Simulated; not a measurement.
# Sb on the P site in GaP: how the atoms around it move

Sb on the P site in GaP, a crystal with space group F4̄3m: neutral, in a supercell of 54 atoms. The atoms were relaxed with r²SCAN.

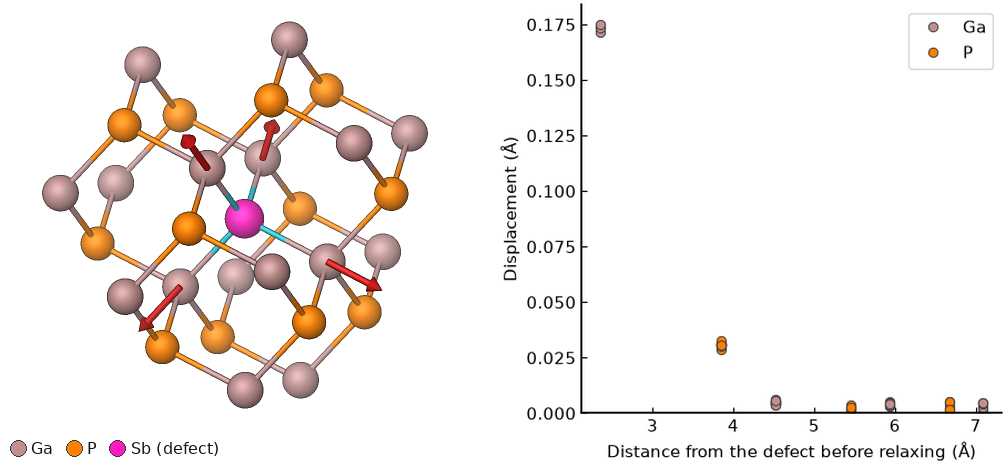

Left: the surroundings of the defect before relaxing, with arrows 9 times as long as the displacements. Right: how far each other atom moves.

The nearest neighbours of the Sb atom are four Ga. Their distance from it grows from 2.36 to 2.53 Å on average. The largest displacement of another atom is 0.18 Å; beyond 5.8 Å, half the shortest distance between a defect and its periodic image, no atom moves by more than 0.01 Å.

The run (relaxation of atoms, r2SCAN, Ga27SbP26, 54 atoms, k-mesh 2×2×2, cutoff 500 eV) took 6.8 min on 4 threads of Arm Neoverse V2, shared host.
